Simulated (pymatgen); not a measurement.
# Powder pattern of CeCoSi

CeCoSi (space group P4/nmm, No. 129); a = 4.024 Å and c = 6.843 Å (computed by DFT). The neutron powder pattern was calculated from the crystal structure from 0° to 80° for neutrons of 1.622 Å (kinematic theory, the nuclei alone scatter, the atoms at rest). Lines under 0.5 % of the strongest are left out.

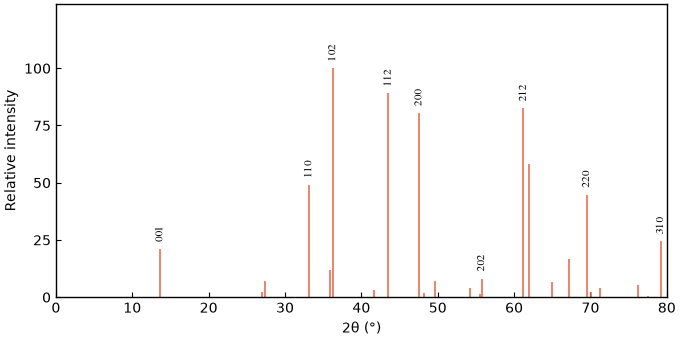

The highest line, (102), stands at 2θ = 36.25° (d = 2.607 Å). The next strongest, (112) at 43.52°, reaches 89 % of it. Towards low angles the pattern ends with (001) at 13.61°, from planes 6.843 Å apart. The lines (001), (002) and (003) are orders of reflection by the same planes, stacked along the long c axis.

The nine strongest lines:

```
2θ (°)  d (Å)  hkl  planes  relative intensity
 13.61  6.843  001       2                  21
 33.12  2.846  110       4                  49
 36.25  2.607  102       8                 100
 43.52  2.188  112       8                  89
 47.54  2.012  200       4                  80
 61.22  1.593  212      16                  82
 62.01  1.575  104       8                  58
 69.50  1.423  220       4                  45
 79.18  1.273  310       8                  24
```

The run (pymatgen, neutron powder pattern, CeCoSi) took 1.2 s on 1 thread of Arm Neoverse V2, shared host.
